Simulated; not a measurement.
# The self-interstitial Ge_i (6-fold void) in ThGeO4 (I4_1/amd) at charge +1

Wanted: the geometry of Ge_i (6-fold void) at charge +1 in ThGeO4 (I4_1/amd), and the states that it brings. We take a cell of 48 host atoms with 1 Ge put in.

Main program and level: unnamed code; plane-wave PAW DFT, PBEsol; relaxation and single points of a defect supercell at fixed charge in a uniform background.

## (1) The starting structure

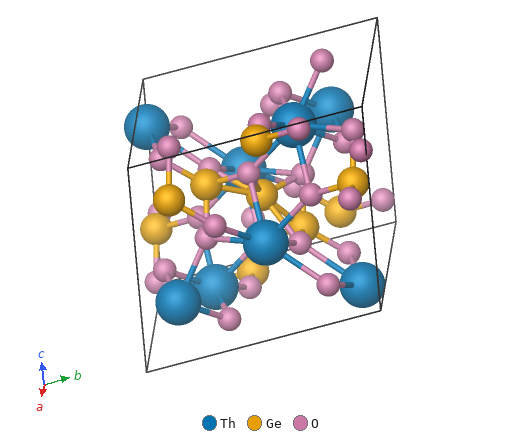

The cell as given, slightly off an axis (thorium blue, germanium orange, oxygen pink). Bonds to atoms that aren't drawn are left out.

The cell holds 49 atoms: 8 Th, 9 Ge and 32 O. Cell: a = 9.748 Å, b = 9.748 Å, c = 10.235 Å, α = 58.3°, β = 58.3°, γ = 63.3°. It derives from ThGeO4 (space group I4_1/amd). Nearest the centre at fractional (0.906, 0.218, 0.844): Ge49 at 0.00 Å, Ge13 at 2.04 Å, Ge12 at 2.04 Å, O36 at 2.04 Å, O27 at 2.04 Å, O32 at 2.09 Å, O41 at 2.09 Å, O45 at 2.56 Å. The cell carries charge +1.

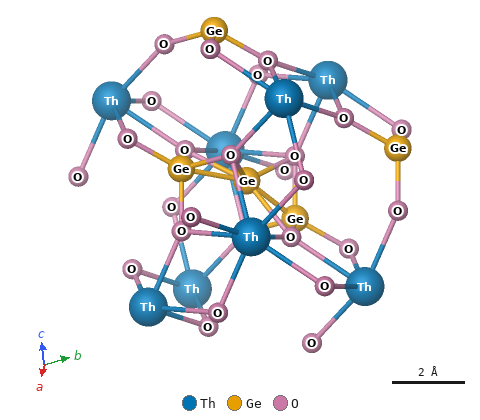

The atoms within 5 Å of the centre.

Screening for the image-charge correction: ε∞ = (3.93, 3.93, 4.27), ε0 = (14.55, 14.55, 13.71), from a response run on this crystal (DFPT, PBEsol) at that run's own cell.

The cell's shortest repeat is 9.7 Å.

The run is spin-polarised, with the moment locked to 1 μB.

## (2) Relaxing the atoms, PBEsol

Random displacements of about 0.05 Å break the site symmetry at the start, so that the relaxation can reach a distorted minimum if there is one. Forces are taken at one point at (¼, ¼, ¼). The cell holds 1 electron fewer than the neutral one, with a uniform background that keeps it neutral on the whole. The electron count is odd, so at least one spin is unpaired; this run locks the moment at 1 μB.

Input file qp1_M1.relax/input.yaml:

```yaml
crystal:
  lattice:
    - [0.0, 7.23753662, 6.53044721]
    - [7.23753662, 0.0, 6.53044721]
    - [7.23753662, 7.23753662, 0.0]
  atoms:
    - { symbol: Th, position: [0.0, 0.0, 0.5] }
    - { symbol: Th, position: [0.25, 0.25, 0.75] }
    - { symbol: Th, position: [0.5, 0.5, 0.0] }
    - { symbol: Th, position: [0.75, 0.75, 0.25] }
    - { symbol: Th, position: [0.125, 0.625, 0.375] }
    - { symbol: Th, position: [0.375, 0.875, 0.625] }
    - { symbol: Th, position: [0.625, 0.125, 0.875] }
    - { symbol: Th, position: [0.875, 0.375, 0.125] }
    - { symbol: Ge, position: [0.125, 0.625, 0.875] }
    - { symbol: Ge, position: [0.375, 0.875, 0.125] }
    - { symbol: Ge, position: [0.625, 0.125, 0.375] }
    - { symbol: Ge, position: [0.875, 0.375, 0.625] }
    - { symbol: Ge, position: [0.0, 0.0, 0.0] }
    - { symbol: Ge, position: [0.25, 0.25, 0.25] }
    - { symbol: Ge, position: [0.5, 0.5, 0.5] }
    - { symbol: Ge, position: [0.75, 0.75, 0.75] }
    - { symbol: O, position: [0.00179468, 0.81917169, 0.18082831] }
    - { symbol: O, position: [0.25179468, 0.06917169, 0.43082831] }
    - { symbol: O, position: [0.50179468, 0.31917169, 0.68082831] }
    - { symbol: O, position: [0.75179468, 0.56917169, 0.93082831] }
    - { symbol: O, position: [0.12679468, 0.44417169, 0.87320532] }
    - { symbol: O, position: [0.37679468, 0.69417169, 0.12320532] }
    - { symbol: O, position: [0.62679468, 0.94417169, 0.37320532] }
    - { symbol: O, position: [0.87679468, 0.19417169, 0.62320532] }
    - { symbol: O, position: [0.19417169, 0.87679468, 0.30582831] }
    - { symbol: O, position: [0.44417169, 0.12679468, 0.55582831] }
    - { symbol: O, position: [0.69417169, 0.37679468, 0.80582831] }
    - { symbol: O, position: [0.94417169, 0.62679468, 0.05582831] }
    - { symbol: O, position: [0.06917169, 0.25179468, 0.24820532] }
    - { symbol: O, position: [0.31917169, 0.50179468, 0.49820532] }
    - { symbol: O, position: [0.56917169, 0.75179468, 0.74820532] }
    - { symbol: O, position: [0.81917169, 0.00179468, 0.99820532] }
    - { symbol: O, position: [0.24820532, 0.43082831, 0.25179468] }
    - { symbol: O, position: [0.49820532, 0.68082831, 0.50179468] }
    - { symbol: O, position: [0.74820532, 0.93082831, 0.75179468] }
    - { symbol: O, position: [0.99820532, 0.18082831, 0.00179468] }
    - { symbol: O, position: [0.12320532, 0.80582831, 0.69417169] }
    - { symbol: O, position: [0.37320532, 0.05582831, 0.94417169] }
    - { symbol: O, position: [0.62320532, 0.30582831, 0.19417169] }
    - { symbol: O, position: [0.87320532, 0.55582831, 0.44417169] }
    - { symbol: O, position: [0.05582831, 0.37320532, 0.62679468] }
    - { symbol: O, position: [0.30582831, 0.62320532, 0.87679468] }
    - { symbol: O, position: [0.55582831, 0.87320532, 0.12679468] }
    - { symbol: O, position: [0.80582831, 0.12320532, 0.37679468] }
    - { symbol: O, position: [0.18082831, 0.99820532, 0.81917169] }
    - { symbol: O, position: [0.43082831, 0.24820532, 0.06917169] }
    - { symbol: O, position: [0.68082831, 0.49820532, 0.31917169] }
    - { symbol: O, position: [0.93082831, 0.74820532, 0.56917169] }
    - { symbol: Ge, position: [0.9065, 0.2185, 0.8435] }
  host:
    repeats: [1, 1, 1]
    atoms:
      - { symbol: Th, position: [0.0, 0.0, 0.5] }
      - { symbol: Th, position: [0.25, 0.25, 0.75] }
      # ... 46 more atoms of the perfect host
total_charge: 1
basis:
  ecutwfc: 420
  xc_grid: 2
hamiltonian:
  xc: pbesol
kpoints:
  mp_grid: { grid: [1, 1, 1], shift: [0.25, 0.25, 0.25] }
magnetization:
  spin_polarized: true
  initial_magnetization: 1
  spin_locking: { lock_magnetization: hard }
scf:
  occupations: { method: fixed }
  max_iter: 100
output:
  forces: true
  charged_corrections:
    epsilon: [3.93, 3.93, 4.27]
    static_epsilon: [14.55, 14.55, 13.71]
    defect_position: [0.9065, 0.2185, 0.8435]
relax:
  f_tol: 0.02
  max_steps: 80
  random_displacement: { amplitude: 0.05, seed: 9892 }
checkpoint:
  write: "../qp1_M1.relax.run"
  compress: false
  write_wavefunctions: true
  write_every: 100000
```

Command:

```sh
> dft run input.yaml --threads 4 --pin off --max-ram 7536MiB --backend cpu --events-out ev --progress --plain --runs-dir out
```

Numbers of over 12 decimals in the logs are rounded to 6 here.

What it wrote:

```text
[... repeated set-up lines and file paths are left out, and long positions are rounded to six places ...]
Engine: dft, aarch64-unknown-linux-gnu
Pseudopotentials: kind: paw
Pseudopotential: Th, paw, valence charge 12, recommended cutoff 420 eV (normal), Th.paw
Pseudopotential: Ge, paw, valence charge 14, recommended cutoff 420 eV (normal), Ge.paw
Pseudopotential: O, paw, valence charge 6, recommended cutoff 420 eV (normal), O.paw
Functional definition: PBEsol
  exchange = pbesol_x
  correlation = pbesol_c
Crystal: 49 atoms, lattice volume = 684.155 Å³
Basis set: ecut = 420 eV, 13357 PW (Γ), exchange–correlation on 144×144×144 points (8 copies of the dense FFT grid, shifted against one another)
Bands: 256, of which v1, the nominal top of the filled ones, is band 207 counted from 1 (206 counted from 0)
Symmetry: 1 space group operations
k-points: 1
Non-local potential: Th, projectors of the file, l = 0: 3, l = 1: 2, l = 2: 2, l = 3: 3
Non-local potential: Ge, projectors of the file, l = 0: 2, l = 1: 2, l = 2: 3, l = 3: 1
Non-local potential: O, projectors of the file, l = 0: 2, l = 1: 2, l = 2: 1
PAW form: soft (Blöchl's): semilocal exchange-correlation on the pseudo side does not see the compensation charge
PAW frozen core: Th, regenerated for the run's functional, and the local potential with it (the file was generated under x = pbe(κ = 0.804, μ = 0.219515), c = pbe(β = 0.066725))
PAW frozen core: Ge, regenerated for the run's functional, and the local potential with it (the file was generated under x = pbe(κ = 0.804, μ = 0.219515), c = pbe(β = 0.066725))
PAW frozen core: O, regenerated for the run's functional, and the local potential with it (the file was generated under x = pbe(κ = 0.804, μ = 0.219515), c = pbe(β = 0.066725))
PAW one-centre angular grid: Th, 590 points (default); XC on 64 Gauss nodes
PAW one-centre angular grid: Ge, 590 points (default); XC on 64 Gauss nodes
PAW one-centre angular grid: O, 110 points (default); XC on 64 Gauss nodes
Initial density: superposition of atomic densities (chi_scale 0.1, normalization cell, long waves kept (reshape's long-wave potential 0.16 eV rms))
Starting moments: Σ|m| = 1 μB on 49 of 49 sites
Initial wavefunctions: pseudopotential atomic-orbital guess
Functional: x = pbesol(κ = 0.804, μ = 0.123457), c = pbesol(β = 0.046)
SCF iter   1: F=—  HF=-160742.179770 eV  |F-HF|=—  |Δ(HF+E_count)|=         —  Δρ=3.32e-2 (↑3.27e-2 ↓3.32e-2)  dr2=3.84e1  dr2_m=9.70e-2  M=1.000 μB ∫|m|=1.055 μB  β_m=0.30  ethr=3.10e-3  ⟨swp⟩=4.0  Hψ=1786  notcnv=0  defer=28
preconditioner: auto → Resta (q_TF=auto, 2.508 Å⁻¹)  ε∞=4.4  [insulator: Δε(μ)=0.612 eV  Ē_g=15.151 eV  n_scr=172 (ndim 8)  ℏωp=27.9 eV  f_vac=0.000  ε∞_Penn≈4.4]
spin=Collinear: Resta preconditioning applied to the charge; magnetization (m = ρ↑ − ρ↓) channel mixes plain (no charge-response kernel on spin).
SCF iter   2: F=—  HF=-160736.074343 eV  |F-HF|=—  |Δ(HF+E_count)|=    6.11e0  Δρ=2.35e-2 (↑2.32e-2 ↓2.35e-2)  dr2=1.86e1  dr2_m=5.71e-2  M=1.000 μB ∫|m|=1.050 μB  β_m=0.62  ethr=3.10e-3  ⟨swp⟩=2.0  Hψ=746  notcnv=0  defer=94
SCF iter   3: F=—  HF=-160731.051819 eV  |F-HF|=—  |Δ(HF+E_count)|=    5.02e0  Δρ=4.79e-3 (↑4.64e-3 ↓4.79e-3)  dr2=7.98e-1  dr2_m=1.24e-3  M=1.000 μB ∫|m|=1.065 μB  β_m=0.68  ethr=3.10e-3  ⟨swp⟩=4.0  Hψ=1252  notcnv=0  defer=93
SCF iter   4: F=—  HF=-160731.020411 eV  |F-HF|=—  |Δ(HF+E_count)|=   3.14e-2  Δρ=2.86e-3 (↑2.86e-3 ↓2.84e-3)  dr2=2.27e-1  dr2_m=2.71e-4  M=1.000 μB ∫|m|=1.064 μB  β_m=0.68  ethr=1.93e-4  ⟨swp⟩=3.5  Hψ=935  notcnv=0  defer=95
SCF iter   5: F=—  HF=-160731.021021 eV  |F-HF|=—  |Δ(HF+E_count)|=   6.09e-4  Δρ=1.13e-3 (↑1.13e-3 ↓1.11e-3)  dr2=3.45e-2  dr2_m=5.78e-5  M=1.000 μB ∫|m|=1.067 μB  β_m=0.70  ethr=5.50e-5  ⟨swp⟩=3.0  Hψ=738  notcnv=0  defer=95
SCF iter   6: F=—  HF=-160731.031258 eV  |F-HF|=—  |Δ(HF+E_count)|=   1.02e-2  Δρ=4.41e-4 (↑4.41e-4 ↓4.37e-4)  dr2=5.13e-3  dr2_m=8.09e-6  M=1.000 μB ∫|m|=1.067 μB  β_m=0.70  ethr=8.35e-6  ⟨swp⟩=3.5  Hψ=809  notcnv=0  defer=95
SCF iter   7: F=—  HF=-160731.034137 eV  |F-HF|=—  |Δ(HF+E_count)|=   2.88e-3  Δρ=1.95e-4 (↑1.95e-4 ↓1.95e-4)  dr2=1.01e-3  dr2_m=2.05e-6  M=1.000 μB ∫|m|=1.068 μB  β_m=0.70  ethr=1.24e-6  ⟨swp⟩=2.0  Hψ=913  notcnv=0  defer=95
SCF iter   8: F=—  HF=-160731.034623 eV  |F-HF|=—  |Δ(HF+E_count)|=   4.86e-4  Δρ=6.08e-5 (↑6.08e-5 ↓5.92e-5)  dr2=9.40e-5  dr2_m=3.20e-7  M=1.000 μB ∫|m|=1.067 μB  β_m=0.74  ethr=2.44e-7  ⟨swp⟩=2.0  Hψ=705  notcnv=0  defer=95
SCF iter   9: F=—  HF=-160731.034712 eV  |F-HF|=—  |Δ(HF+E_count)|=   8.86e-5  Δρ=3.31e-5 (↑3.31e-5 ↓3.07e-5)  dr2=2.37e-5  dr2_m=1.06e-7  M=1.000 μB ∫|m|=1.067 μB  β_m=0.70  ethr=2.28e-8  ⟨swp⟩=2.0  Hψ=819  notcnv=0  defer=95
SCF iter  10: F=-160731.034722 eV  HF=-160731.034720 eV  |F-HF|=1.61e-6  |Δ(HF+E_count)|=   8.27e-6  Δρ=1.16e-5 (↑1.16e-5 ↓1.15e-5)  dr2=3.13e-6  dr2_m=6.73e-9  M=1.000 μB ∫|m|=1.067 μB  ethr=2.42e-9  ⟨swp⟩=4.5  Hψ=1496  notcnv=0
SCF 1 converged in 10 iterations: F = -160731.034722 eV  dr2 = 3.13e-6
  greatest PAW one-centre occupation: 0.999 electrons in one spin orbital (limit 2), on the Ge atom at site 48 (counted from 0), in its partial waves of l = 2
relax step   1: F+E_penalty+E_count = -160731.03472195 eV  Δ(F+E_penalty+E_count) = +0.000e0 eV  max|allowed force component| = 9.309e0 eV/Å  Δτ_max = 0.0000 Å  (10 SCF iters, dr2 threshold 1.00e-5 eV, accepted)
[... the SCF cycles and remarks between the steps are left out from here to the last step ...]
relax step   2: F+E_penalty+E_count = -160734.18114416 eV  Δ(F+E_penalty+E_count) = -3.146e0 eV  max|allowed force component| = 4.129e0 eV/Å  Δτ_max = 0.1950 Å  (7 SCF iters, dr2 threshold 1.00e-4 eV, accepted)
relax step   3: F+E_penalty+E_count = -160735.50165485 eV  Δ(F+E_penalty+E_count) = -1.321e0 eV  max|allowed force component| = 2.766e0 eV/Å  Δτ_max = 0.2000 Å  (8 SCF iters, dr2 threshold 1.00e-4 eV, accepted)
relax step   4: F+E_penalty+E_count = -160736.44014722 eV  Δ(F+E_penalty+E_count) = -9.385e-1 eV  max|allowed force component| = 2.448e0 eV/Å  Δτ_max = 0.1949 Å  (7 SCF iters, dr2 threshold 1.00e-4 eV, accepted)
relax step   5: F+E_penalty+E_count = -160737.00341903 eV  Δ(F+E_penalty+E_count) = -5.633e-1 eV  max|allowed force component| = 1.428e0 eV/Å  Δτ_max = 0.1911 Å  (7 SCF iters, dr2 threshold 1.00e-4 eV, accepted)
relax step   6: F+E_penalty+E_count = -160737.36418291 eV  Δ(F+E_penalty+E_count) = -3.608e-1 eV  max|allowed force component| = 6.848e-1 eV/Å  Δτ_max = 0.2000 Å  (7 SCF iters, dr2 threshold 1.00e-4 eV, accepted)
[...]
relax step  10: F+E_penalty+E_count = -160737.68831992 eV  Δ(F+E_penalty+E_count) = +4.040e-3 eV  max|allowed force component| = 2.472e-1 eV/Å  Δτ_max = 0.0987 Å  (9 SCF iters, dr2 threshold 1.00e-6 eV, rejected (line search))
relax step  11: F+E_penalty+E_count = -160737.70914495 eV  Δ(F+E_penalty+E_count) = -1.679e-2 eV  max|allowed force component| = 5.077e-2 eV/Å  Δτ_max = 0.0481 Å  (9 SCF iters, accepted)
relax step  12: F+E_penalty+E_count = -160737.68965395 eV  Δ(F+E_penalty+E_count) = +1.949e-2 eV  max|allowed force component| = 4.537e-1 eV/Å  Δτ_max = 0.0757 Å  (9 SCF iters, rejected (line search))
relax step  13: F+E_penalty+E_count = -160737.71148225 eV  Δ(F+E_penalty+E_count) = -2.337e-3 eV  max|allowed force component| = 3.751e-2 eV/Å  Δτ_max = 0.0273 Å  (9 SCF iters, accepted)
relax step  14: F+E_penalty+E_count = -160737.71221487 eV  Δ(F+E_penalty+E_count) = -7.326e-4 eV  max|allowed force component| = 2.792e-2 eV/Å  Δτ_max = 0.0178 Å  (8 SCF iters, accepted)
relax step  15: F+E_penalty+E_count = -160737.71260525 eV  Δ(F+E_penalty+E_count) = -3.904e-4 eV  max|allowed force component| = 2.605e-2 eV/Å  Δτ_max = 0.0083 Å  (6 SCF iters, dr2 threshold 4.26e-7 eV, accepted)
SCF iter   1: F=—  HF=-160737.712178 eV  |F-HF|=—  |Δ(HF+E_count)|=         —  Δρ=1.31e-4 (↑1.25e-4 ↓1.31e-4)  dr2=3.19e-4  dr2_m=7.01e-6  M=1.000 μB ∫|m|=1.065 μB  β_m=0.30  ethr=5.62e-7  ⟨swp⟩=5.0  Hψ=1030  notcnv=0  defer=95
SCF iter   2: F=—  HF=-160737.712139 eV  |F-HF|=—  |Δ(HF+E_count)|=   3.91e-5  Δρ=8.46e-5 (↑8.01e-5 ↓8.46e-5)  dr2=1.08e-4  dr2_m=3.34e-6  M=1.000 μB ∫|m|=1.065 μB  β_m=0.49  ethr=7.72e-8  ⟨swp⟩=2.0  Hψ=555  notcnv=0  defer=89
SCF iter   3: F=—  HF=-160737.712113 eV  |F-HF|=—  |Δ(HF+E_count)|=   2.55e-5  Δρ=2.69e-5 (↑2.67e-5 ↓2.69e-5)  dr2=1.37e-5  dr2_m=3.56e-7  M=1.000 μB ∫|m|=1.065 μB  β_m=0.51  ethr=2.62e-8  ⟨swp⟩=2.0  Hψ=740  notcnv=0  defer=89
SCF iter   4: F=—  HF=-160737.712834 eV  |F-HF|=—  |Δ(HF+E_count)|=   7.20e-4  Δρ=7.15e-6 (↑7.15e-6 ↓7.02e-6)  dr2=1.25e-6  dr2_m=1.47e-8  M=1.000 μB ∫|m|=1.065 μB  β_m=0.66  ethr=3.32e-9  ⟨swp⟩=2.0  Hψ=740  notcnv=0  defer=89
SCF iter   5: F=—  HF=-160737.712834 eV  |F-HF|=—  |Δ(HF+E_count)|=   1.30e-7  Δρ=4.39e-6 (↑4.39e-6 ↓4.22e-6)  dr2=4.88e-7  dr2_m=8.77e-10  M=1.000 μB ∫|m|=1.065 μB  β_m=0.59  ethr=3.02e-10  ⟨swp⟩=2.0  Hψ=706  notcnv=0  defer=89
SCF iter   6: F=-160737.712834 eV  HF=-160737.712834 eV  |F-HF|=9.49e-9  |Δ(HF+E_count)|=   5.59e-8  Δρ=1.12e-6 (↑1.05e-6 ↓1.12e-6)  dr2=2.54e-8  dr2_m=3.30e-10  M=1.000 μB ∫|m|=1.065 μB  ethr=2.42e-11  ⟨swp⟩=2.0  Hψ=1581  notcnv=0
SCF 16 converged in 6 iterations: F = -160737.712834 eV  dr2 = 2.54e-8
relax step  16: F+E_penalty+E_count = -160737.71283377 eV  Δ(F+E_penalty+E_count) = -2.285e-4 eV  max|allowed force component| = 8.769e-3 eV/Å  Δτ_max = 0.0037 Å  (6 SCF iters, accepted)
NSCF: frozen V_eff on 1 k-points
the band table was solved once a step of the walk had ended and its energy, with any forces and stress, was formed, with the checks that follow a solve (2373 applications of the Hamiltonian). They found nothing against the state; [...]
SCF converged after 6 iterations
Stability checked in part: among states of this total moment the steps that led to this state did not find it unstable. No probe was made; neither looks for a lower state of another moment (fixed_total_moment; see scf.lower_state_search)
Magnetization: 1.0000 μB (207.0000 up, 206.0000 down)
Absolute magnetization: 1.0719 μB (∫|ρ↑−ρ↓|, with the PAW one-centre terms)
Spin contamination: 0.0021 ħ² per cell (⟨S²⟩ above its minimum at these occupations)
Per-site moments (μB) at R_I (Å): [(0.000190561, 0.955847), (2.0013936582749344e-5, 0.944170), (0.00509432, 0.944191), [... 46 left out ...]
Free energy (F): -160737.712834 eV
Harris-Foulkes:  -160737.712834 eV  (|F-HF|=9.49e-9)
Internal energy: -160737.712834 eV  (E = F + TS)
E sigma→0 (E₀):  -160737.712834 eV
Fermi energy:    10.834619 (↑ 10.834619, ↓ 9.061410) eV
--- Per-component energies (eV) ---
  E_band       = -1528.013111
  E_kinetic    = 8430.863785
  E_local      = -38623.976641  (includes V_loc(G=0)·N_el)
  E_nonlocal   = 6646.699290
  E_hartree    = 15713.051311
  E_xc         = -6098.253357
  E_vxc        = -5001.720436  (∫ρ·V_xc dr)
  E_paw        = -117715.390862  (= ΣΔE_a)
  E_vpaw       = -4406.063082  (= ΣTr[D̂ρ^β])
  E_aug_tail   = 0.080020  (compensation charges beyond the density's cutoff)
  E_ewald      = -29101.275647
  E_core_change = 10.489268  (= ΣΔE_core)
  E_smearing   = -0.000000  (= −TS)
  E_closure    = 0.000000  (closes the sum)
  E_deformation_potential = 17.715149  (in the stress; not in F)
  Σ components = -160737.712834   (vs F -160737.712834, Δ=0.00e0)
--- Forces (eV/Å), atoms counted from 1 ---
  atom   1  Th    -0.00877012     0.00448625    -0.00279295
  atom   2  Th     0.00213405    -0.00359573     0.00214175
  [... 4 atoms left out ...]
  atom   7  Th    -0.00008259    -0.00082553     0.00029689
  [... 4 atoms left out ...]
  atom  12  Ge     0.00733175    -0.00297833    -0.00656844
  atom  13  Ge    -0.00284367     0.00590410    -0.00315145
  [... 10 atoms left out ...]
  atom  24  O     -0.00033007     0.00493807    -0.00320404
  [... 2 atoms left out ...]
  atom  27  O      0.00062439    -0.00720284     0.00256157
  [... 4 atoms left out ...]
  atom  32  O     -0.00340946     0.00194980    -0.00253476
  [... 3 atoms left out ...]
  atom  36  O      0.00409861    -0.00686368     0.00252040
  [... 4 atoms left out ...]
  atom  41  O      0.00014546     0.00730516     0.00250545
  [... 3 atoms left out ...]
  atom  45  O     -0.00006101    -0.00030413     0.00549871
  [... 3 atoms left out ...]
  atom  49  Ge    -0.00160555     0.00464008     0.00290602
  max |Σ_I F_I| component: 6.18e-5 eV/Å
--- Charged-cell corrections in eV (Makov–Payne, q = +1.000 e, ε = [14.550, 14.550, 13.710]) ---
  F (periodic)     = -160737.712834  (uncorrected; the corrections below are reported, never added to it)
  E_corr1          = +0.165438  (monopole, q²α_M/2ε̄L, of the cell on which ε is isotropic)
  F Makov-Payne    = -160737.547396  (F + E_corr1; no measured alignment; for a localised charge, not one spread in a band: unchecked)
  no potential alignment in this run, which stands beside a crystal: run the host's input off dft write-host-input, and read the two finished runs by dft place-levels (neither reads a slab, a wire or a sheet, whose cell leaves a vacuum)
--- Band table (eV) ---
  k-point 0 ↑: bands = ["-28.3698", "-28.3387", "-28.3168", "-28.3050", [... 248 left out ...] "14.2653", "14.2818", "14.3026", "14.3079"]
  k-point 0 ↓: bands = ["-28.3697", "-28.3368", "-28.3137", "-28.3026", [... 248 left out ...] "14.2731", "14.2869", "14.3099", "14.3136"]
--- Relaxed structure (16 steps of the walk, 14 accepted, 0 SCFs on fresh bases) ---
  F+E_penalty+E_count = -160737.71283377 eV   max|allowed force component| = 8.769e-3 eV/Å
  atoms:
    - { symbol: Th, position: [0.003407, -0.003883, 0.499526] }
    - { symbol: Th, position: [0.265054, 0.242417, 0.745515] }
    [... 4 atoms left out ...]
    - { symbol: Th, position: [0.624073, 0.123286, 0.874236] }
    [... 4 atoms left out ...]
    - { symbol: Ge, position: [0.864654, 0.382689, 0.599709] }
    - { symbol: Ge, position: [0.008902, -0.011251, -0.007253] }
    [... 10 atoms left out ...]
    - { symbol: O, position: [0.872013, 0.194667, 0.615535] }
    [... 2 atoms left out ...]
    - { symbol: O, position: [0.677892, 0.401604, 0.774590] }
    [... 4 atoms left out ...]
    - { symbol: O, position: [0.831294, -0.024293, 0.988996] }
    [... 3 atoms left out ...]
    - { symbol: O, position: [1.030000, 0.154433, 0.015649] }
    [... 4 atoms left out ...]
    - { symbol: O, position: [0.020944, 0.368338, 0.657408] }
    [... 3 atoms left out ...]
    - { symbol: O, position: [0.191260, 0.994330, 0.813414] }
    [... 3 atoms left out ...]
    - { symbol: Ge, position: [0.857362, 0.301628, 0.897167] }
```

The job ended after 3.7 min (4 threads of Arm Neoverse V2, shared host; peak memory 2.2 GiB; 14 min of CPU time).

[end of part 1 of 2]

[Logs are printed without paths, hosts, clocks, repeated set-up lines and the standing remarks that a program may print on its own settings, such as how far it seeks lower states.]

[Hosts, paths, dates, database ids (printed as entryN), source tags and the programs' standing remarks are cut or masked in the printed files.]

[A defect's name tells the site on which it was built; relaxed atoms can leave that site.]

[For some hosts the program warned that the k-mesh of the response run may be too coarse for force constants and the static dielectric constant; such warnings are not shown here.]
